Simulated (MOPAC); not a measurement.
# PM7 run of C6H10 (1-methylcyclopentene)

Aim: the adiabatic ionisation energy of C6H10 (1-methylcyclopentene) at PM7, from 2 runs. 

Program for the calculation: MOPAC 23.2.5.

6 further runs of the same task are left out: 6 set aside as unsound or not needed.

**Measured values to compare with.**

CRC Handbook of Chemistry and Physics quotes, for the gas at 298.15 K: heat of formation -0.9 kcal/mol.

The results are compared with them further down.

## (1) The system as given

The species is C6H10 (16 atoms), meant as a singlet with charge 0. As SMILES, `CC1=CCCC1`. All atoms were displaced at random from a relaxed shape. The run starts from this shape.

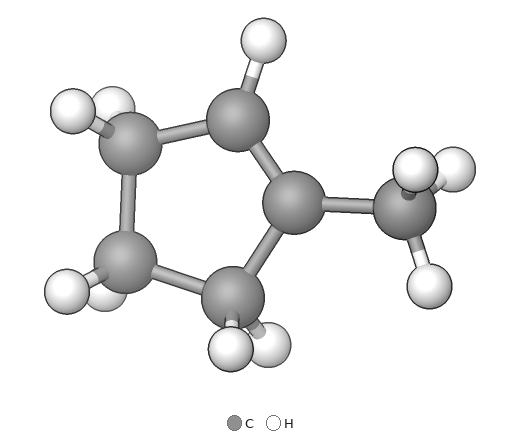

The structure, seen from a chosen angle (carbon grey, hydrogen white).

## (2) A structure relaxation at PM7

job.mop reads:

```
GNORM=0.01 EF CYCLES=300 MULLIK BONDS DISP PM7 THREADS=1 AUX(PRECISION=6)


C     -0.194123     0.070461     2.221457
C      0.039182     0.003617     0.742773
C      1.176667    -0.186592     0.120599
C      1.036262    -0.189575    -1.366002
C     -0.459691     0.064265    -1.623698
C     -1.080342     0.179565    -0.236350
H      0.073159    -0.896948     2.676288
H     -1.226515     0.250356     2.431215
H      0.419745     0.843091     2.671286
H      2.146578    -0.363353     0.590098
H      1.680488     0.575627    -1.842098
H      1.358158    -1.153842    -1.803798
H     -0.604103     0.975211    -2.207923
H     -0.917093    -0.749992    -2.189405
H     -1.582799     1.169617    -0.095238
H     -1.877038    -0.570030    -0.081940
```

On the command line:

```
$ mopac job.mop
```

job.out:

```text
MOPAC v23.2.5
PM7 CALCULATION RESULTS
[...]
 *  GNORM      - EXIT WHEN GRADIENT NORM DROPS BELOW 0.010
[...]
           Empirical Formula: C6 H10  =    16 atoms
      MOLECULAR POINT GROUP   :   Cs
[...]
 CYCLE:     1 TIME:   0.004 TIME LEFT:  2.00D  GRAD.:   240.729 HEAT: -1.259114
[...]
 CYCLE:   127 TIME:   0.004 TIME LEFT:  2.00D  GRAD.:     0.010 HEAT: -4.776418
[...]
     SCF FIELD WAS ACHIEVED
[...]
                              SUM =         -4.77642 KCAL/MOL = FINAL HEAT OF FORMATION
          TOTAL ENERGY            =       -872.06999 EV
          ELECTRONIC ENERGY       =      -3898.24264 EV
          CORE-CORE REPULSION     =       3026.17265 EV
          COSMO AREA              =        134.12 SQUARE ANGSTROMS
          COSMO VOLUME            =        124.13 CUBIC ANGSTROMS
          GRADIENT NORM           =          0.00972          =       0.00243 PER ATOM
          IONIZATION POTENTIAL    =          9.135697 EV
          HOMO LUMO ENERGIES (EV) =         -9.136  1.386
          NO. OF FILLED LEVELS    =         17
          MOLECULAR WEIGHT        =         82.1450         POINT GROUP:  Cs
[...]
              NET ATOMIC CHARGES AND DIPOLE CONTRIBUTIONS
  ATOM NO.   TYPE          CHARGE      No. of ELECS.   s-Pop       p-Pop
    1          C          -0.453515        4.4535     1.04616     3.40736
    2          C           0.025650        3.9744     1.07521     2.89915
    3          C          -0.215935        4.2159     1.08896     3.12698
    4          C          -0.261976        4.2620     1.05875     3.20323
    5          C          -0.259238        4.2592     1.06418     3.19506
    6          C          -0.283593        4.2836     1.06221     3.22138
    7          H           0.157327        0.8427     0.84267
    8          H           0.157164        0.8428     0.84284
    9          H           0.154983        0.8450     0.84502
   10          H           0.146084        0.8539     0.85392
   11          H           0.140635        0.8594     0.85937
   12          H           0.140628        0.8594     0.85937
[...]
 DIPOLE           X         Y         Z       TOTAL
 POINT-CHG.    -0.467     0.041     0.104     0.481
 HYBRID        -0.077     0.007     0.043     0.088
 SUM           -0.544     0.049     0.147     0.566
[...]
 * JOB ENDED NORMALLY *
[...]
```

Wall time 0.52 s (1 thread of Arm Neoverse N1, shared host).

Step by step:

```tsv
step	energy from the first frame kept (eV)	largest force (eV/Å)
0	0.0000	7.3657
6	-0.1402	0.1952
12	-0.1418	0.0279
18	-0.1419	0.0102
24	-0.1419	0.0023
30	-0.1419	0.0011
36	-0.1419	0.0011
42	-0.1419	0.0054
48	-0.1419	0.0153
54	-0.1419	0.0028
60	-0.1420	0.0097
66	-0.1420	0.0111
72	-0.1429	0.0347
78	-0.1450	0.1395
84	-0.1482	0.0457
90	-0.1504	0.0209
96	-0.1521	0.0484
102	-0.1525	0.0049
108	-0.1525	0.0007
114	-0.1525	0.0002
120	-0.1525	0.0024
126	-0.1525	0.0002
```

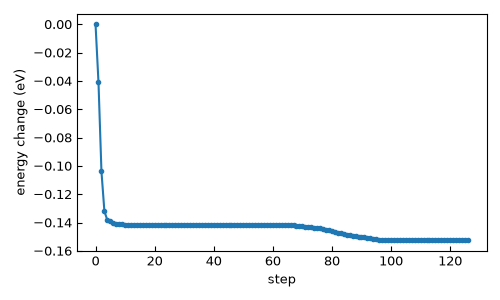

Energy along the run.

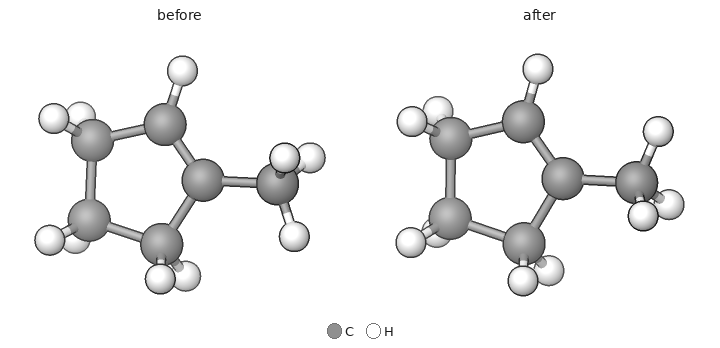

Before and after, at one scale.

After the run. Bond lengths: C1–C2 1.479 Å, C2–C3 1.341 Å, C3–C4 1.502 Å, C4–C5 1.552 Å, C2–C6 1.507 Å, C5–C6 1.550 Å, C1–H7 1.100 Å, C1–H8 1.100 Å, C1–H9 1.099 Å, C3–H10 1.072 Å, C4–H11 1.103 Å, C4–H12 1.103 Å, C5–H13 1.099 Å, C5–H14 1.099 Å, C6–H15 1.103 Å, C6–H16 1.102 Å. Some angles: C1–C2–C3 127.7°, C1–C2–C6 120.1°, C3–C2–C6 112.3°, C2–C3–C4 112.2°, C3–C4–C5 104.9°, C4–C5–C6 106.1°, C2–C6–C5 104.7°, C2–C1–H7 111.4°, C2–C1–H8 111.4°, C2–C1–H9 112.4°.

## (3) The doublet cation: a geometry optimisation at PM7

c6h10.mop reads:

```
PM7 DISP DOUBLET GNORM=0.05 UHF CHARGE=1 CYCLES=300 AUX(PRECISION=6) T=10M THREADS=1
C6H10, PM7

C -0.199287 1 0.069579 1 2.204081 1
C 0.042270 1 0.014326 1 0.746251 1
C 1.218785 1 -0.105475 1 0.115049 1
C 1.060927 1 -0.127285 1 -1.378528 1
C -0.466743 1 0.003249 1 -1.619490 1
C -1.115924 1 0.094553 1 -0.215007 1
H -0.839834 1 -0.761375 1 2.535792 1
H -0.704457 1 1.003602 1 2.492260 1
H 0.732074 1 0.012390 1 2.784874 1
H 2.193437 1 -0.181770 1 0.555519 1
H 1.615779 1 0.699395 1 -1.853673 1
H 1.458439 1 -1.061076 1 -1.811036 1
H -0.696121 1 0.895567 1 -2.219504 1
H -0.852796 1 -0.861866 1 -2.177494 1
H -1.677828 1 1.034711 1 -0.089013 1
H -1.834312 1 -0.724716 1 -0.047063 1
```

On the command line:

```
$ mopac c6h10.mop
```

c6h10.out:

```text
MOPAC v23.2.5
PM7 CALCULATION RESULTS
[...]
 *  GNORM      - EXIT WHEN GRADIENT NORM DROPS BELOW 0.050
[...]
           Empirical Formula: C6 H10  =    16 atoms
      MOLECULAR POINT GROUP   :   Cs
[...]
 CYCLE:     1 TIME:   0.008 TIME LEFT: 10.00M  GRAD.:   190.677 HEAT:  195.8436
[...]
 CYCLE:    26 TIME:   0.004 TIME LEFT: 10.00M  GRAD.:     0.044 HEAT:  188.7343
[...]
     SCF FIELD WAS ACHIEVED
[...]
                              SUM =        188.73434 KCAL/MOL = FINAL HEAT OF FORMATION
          TOTAL ENERGY            =       -863.67832 EV
          ELECTRONIC ENERGY       =      -3881.72054 EV
          CORE-CORE REPULSION     =       3018.04222 EV
          COSMO AREA              =        134.16 SQUARE ANGSTROMS
          COSMO VOLUME            =        123.84 CUBIC ANGSTROMS
          GRADIENT NORM           =          0.04402          =       0.01101 PER ATOM
          IONIZATION POTENTIAL    =         14.976111 EV
          ALPHA SOMO LUMO (EV)    =        -14.976 -5.807
          BETA  SOMO LUMO (EV)    =        -16.379 -7.596
          NO. OF ALPHA ELECTRONS  =         17
          NO. OF BETA  ELECTRONS  =         16
          MOLECULAR WEIGHT        =         82.1450         POINT GROUP:  Cs
[...]
              NET ATOMIC CHARGES AND DIPOLE CONTRIBUTIONS
  ATOM NO.   TYPE          CHARGE      No. of ELECS.   s-Pop       p-Pop
    1          C          -0.531665        4.5317     1.05362     3.47805
    2          C           0.301583        3.6984     1.14014     2.55828
    3          C           0.034743        3.9653     1.15811     2.80715
    4          C          -0.332060        4.3321     1.06466     3.26740
    5          C          -0.248499        4.2485     1.06612     3.18238
    6          C          -0.357698        4.3577     1.06930     3.28840
    7          H           0.235318        0.7647     0.76468
    8          H           0.234696        0.7653     0.76530
    9          H           0.209134        0.7909     0.79087
   10          H           0.194414        0.8056     0.80559
   11          H           0.227955        0.7720     0.77205
   12          H           0.227942        0.7721     0.77206
[...]
 DIPOLE           X         Y         Z       TOTAL
 POINT-CHG.     0.405    -0.018     1.129     1.200
 HYBRID         0.024     0.001     0.193     0.194
 SUM            0.429    -0.017     1.322     1.390
[...]
                    (S**2)  =    0.751874
[...]
 * JOB ENDED NORMALLY *
[...]
```

Run time: 0.2 s. Hardware: 1 thread of Arm Neoverse N1, shared host.

The path in brief:

```tsv
step	energy from the first frame kept (eV)	largest force (eV/Å)
0	0.0000	5.8382
2	-0.2570	1.6654
4	-0.2714	1.0022
6	-0.2995	0.2516
8	-0.3012	0.4404
10	-0.3064	0.0631
12	-0.3075	0.0399
14	-0.3077	0.0321
16	-0.3079	0.0190
18	-0.3082	0.0261
20	-0.3083	0.0095
22	-0.3083	0.0038
24	-0.3083	0.0018
25	-0.3083	0.0008
```

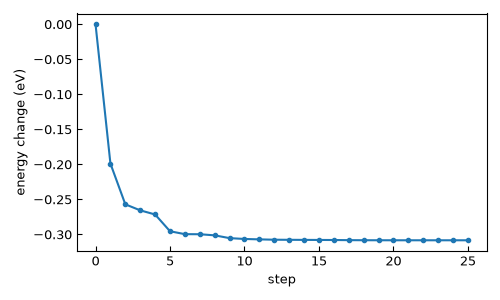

Energy along the run.

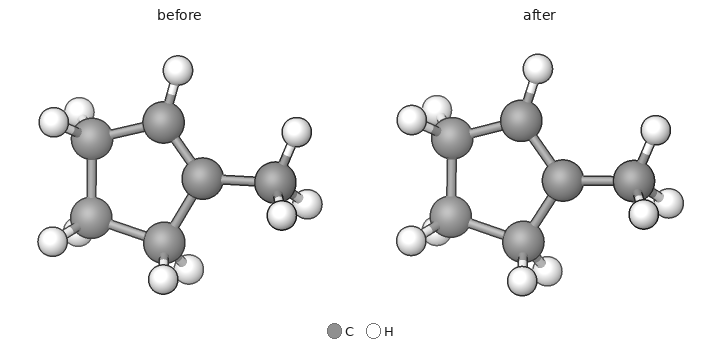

Before and after, at one scale.

After the run. Bond lengths: C1–C2 1.445 Å, C2–C3 1.427 Å, C3–C4 1.458 Å, C4–C5 1.543 Å, C2–C6 1.472 Å, C5–C6 1.544 Å, C1–H7 1.118 Å, C1–H8 1.117 Å, C1–H9 1.108 Å, C3–H10 1.086 Å, C4–H11 1.124 Å, C4–H12 1.124 Å, C5–H13 1.108 Å, C5–H14 1.108 Å, C6–H15 1.120 Å, C6–H16 1.120 Å. Some angles: C1–C2–C3 125.1°, C1–C2–C6 124.7°, C3–C2–C6 110.2°, C2–C3–C4 111.1°, C3–C4–C5 106.6°, C4–C5–C6 105.7°, C2–C6–C5 106.4°, C2–C1–H7 112.9°, C2–C1–H8 113.0°, C2–C1–H9 115.3°.

## (4) Results

At PM7:

```
                                                               quantity           value
                                    run 1, PM7: total energy at the end    -32.04798 Eh
                                              run 1, PM7: dipole moment          0.57 D
                                                run 1, PM7: HOMO energy        -9.14 eV
                                                run 1, PM7: LUMO energy         1.39 eV
                                              run 1, PM7: HOMO–LUMO gap        10.52 eV
                                          run 1, PM7: dispersion energy    -3.75 kJ/mol
                                          run 1, PM7: heat of formation   -4.8 kcal/mol
                                doublet cation: total energy at the end    -31.73959 Eh
                             doublet cation: HOMO energy (over α and β)       -14.98 eV
                             doublet cation: LUMO energy (over α and β)        -7.60 eV
                                      doublet cation: dispersion energy    -3.78 kJ/mol
                                      doublet cation: heat of formation  188.7 kcal/mol
                                                   doublet cation: ⟨S²⟩           0.752
adiabatic ionisation energy (to the doublet cation, no zero-point term)        8.391 eV
```

What this shows: The adiabatic ionisation energy (to the doublet cation, no zero-point term) is 8.39 eV (810 kJ/mol). The optimisation (run 1, PM7) took 126 steps and changed the energy by -0.153 eV. Mulliken charges (run 1, PM7) run from -0.59 on C1 to +0.20 on H7. The measured heat of formation at 298 K is -0.9 kcal/mol (CRC Handbook of Chemistry and Physics); the method is off by -3.9 kcal/mol. The optimisation (doublet cation) took 25 steps and changed the energy by -0.308 eV.
